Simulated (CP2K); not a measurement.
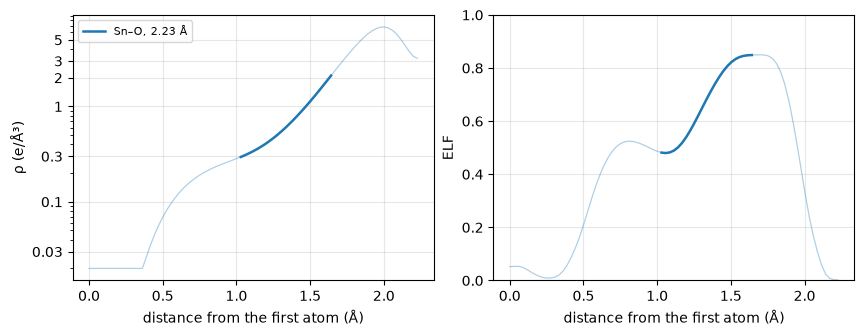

SnO. Valence pseudo-density and electron localisation function along straight lines between neighbouring atoms. Thin, pale parts lie inside the atomic spheres.

Space group P4/nmm; a structure from a database of computed crystals, not necessarily the ambient phase; not relaxed (largest force 0.8 eV/Å); computed pressure about 7 GPa in this cell.

Theory: Kohn-Sham DFT of a periodic cell, PBE, GTH-PBE with SR-TZVP basis in CP2K 2026.2.

In a pseudopotential calculation such maps are meaningful between the atoms, not at the nuclei.

The calculation's input:

```
&GLOBAL
  PROJECT sno_scf
  RUN_TYPE ENERGY_FORCE
  PRINT_LEVEL LOW
&END GLOBAL
&FORCE_EVAL
  METHOD QS
  STRESS_TENSOR ANALYTICAL
  &DFT
    BASIS_SET_FILE_NAME BASIS_MOLOPT_UCL
    BASIS_SET_FILE_NAME BASIS_MOLOPT
    POTENTIAL_FILE_NAME GTH_POTENTIALS
    &MGRID
      CUTOFF 700
      REL_CUTOFF 60
      NGRIDS 4
    &END MGRID
    &QS
      METHOD GPW
      EPS_DEFAULT 1.0E-9
    &END QS
    &KPOINTS
      SCHEME MONKHORST-PACK 7 7 6
      GAMMA_CENTERED T
      SYMMETRY T
      SYMMETRY_BACKEND SPGLIB
    &END KPOINTS
    &SCF
      SCF_GUESS ATOMIC
      EPS_SCF 1.0E-6
      MAX_SCF 100
      ADDED_MOS 14
      CHOLESKY OFF
      EPS_EIGVAL 1.0E-7
      &DIAGONALIZATION ON
        ALGORITHM STANDARD
      &END DIAGONALIZATION
      &MIXING ON
        METHOD BROYDEN_MIXING
        ALPHA 0.4
        BETA 1.5
        NBUFFER 8
      &END MIXING
      &SMEAR ON
        METHOD FERMI_DIRAC
        ELECTRONIC_TEMPERATURE 580.23
      &END SMEAR
    &END SCF
    &XC
      &XC_FUNCTIONAL
        &GGA_X_PBE
        &END GGA_X_PBE
        &GGA_C_PBE
        &END GGA_C_PBE
      &END XC_FUNCTIONAL
    &END XC
    &PRINT
      &KPOINTS ON
      &END KPOINTS
      &MULLIKEN ON
      &END MULLIKEN
      &MO ON
        ENERGIES T
        OCCUPATION_NUMBERS T
        &EACH
          QS_SCF 0
        &END EACH
        ADD_LAST NUMERIC
      &END MO
      &E_DENSITY_CUBE ON
        STRIDE 2
      &END E_DENSITY_CUBE
      &V_HARTREE_CUBE ON
        STRIDE 2
      &END V_HARTREE_CUBE
      &ELF_CUBE ON
        STRIDE 2
      &END ELF_CUBE
    &END PRINT
  &END DFT
  &SUBSYS
    &CELL
      A 3.8136952200 0.0000000000 0.0000000000
      B 0.0000000000 3.8136952200 0.0000000000
      C 0.0000000000 0.0000000000 4.8869133000
      PERIODIC XYZ
    &END CELL
    &COORD
      SCALED
      Sn  0.5000000000 0.0000000000 0.7646261400
      Sn  0.0000000000 0.5000000000 0.2353738600
      O   0.0000000000 0.0000000000 0.0000000000
      O   0.5000000000 0.5000000000 0.0000000000
    &END COORD
    &KIND Sn
      BASIS_SET TZVP-MOLOPT-SR-GTH-q4
      POTENTIAL GTH-PBE-q4
    &END KIND
    &KIND O
      BASIS_SET TZVP-MOLOPT-GTH-q6
      POTENTIAL GTH-PBE-q6
    &END KIND
    &PRINT
      &ATOMIC_COORDINATES ON
      &END ATOMIC_COORDINATES
      &CELL ON
      &END CELL
    &END PRINT
  &END SUBSYS
  &PRINT
    &FORCES ON
    &END FORCES
    &STRESS_TENSOR ON
    &END STRESS_TENSOR
  &END PRINT
&END FORCE_EVAL
```

Launched as:

```sh
OMP_NUM_THREADS=1 mpirun -n 4 cp2k.psmp -i sno_scf.inp -o sno_scf.out
```

Below, planes, directions and counts refer to the conventional cell (a = 3.81 Å, b = 3.81 Å, c = 4.89 Å, α = 90.00°, β = 90.00°, γ = 90.00°).

### What can be read from the curves?

Sn–O (2.23 Å): the density is about 0.34 e/Å³ at the midpoint; the ELF is about 0.50 at the midpoint.

The PBE single point behind this (4 atoms in its input) took 22 s of wall time on 4 MPI ranks of Arm Neoverse V1. The host was shared with other jobs.
